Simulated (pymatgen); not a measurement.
# Two forms of EuNiSi₃ told apart by their powder lines

EuNiSi₃ is shown here in two structures: tetragonal I4mm with a = 4.129 Å and c = 9.575 Å, and tetragonal I4̄m2 with a = 4.125 Å and c = 9.839 Å; both cells were computed by DFT. Both patterns are computed, not measured: kinematic X-ray intensities for Co Kα radiation (1.7903 Å) from 10° to 75°, with the atoms at rest and neutral spherical atoms. Lines under 1 % of the strongest are left out.

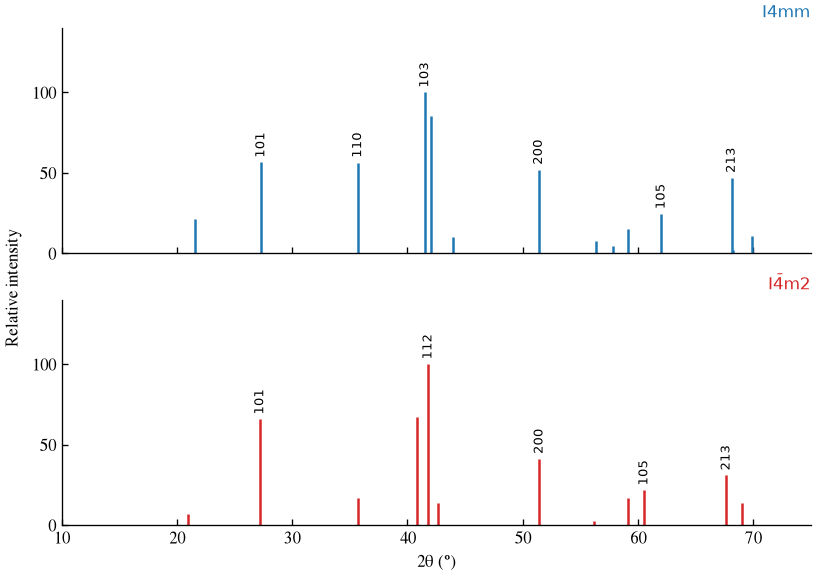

A line at 40.81° (67 %) points to I4̄m2: I4mm has none within 0.6° of it. The I4mm form takes 16.3 Å³ an atom, the I4̄m2 form 16.7 Å³. The simulation doesn't tell which of the two is stable.

Wall times of the underlying runs (pymatgen, X-ray powder pattern, EuSi3Ni): 2 runs, 2.1 to 2.4 s each, on 1 thread of AMD EPYC 7R43 (Zen 3), shared host.
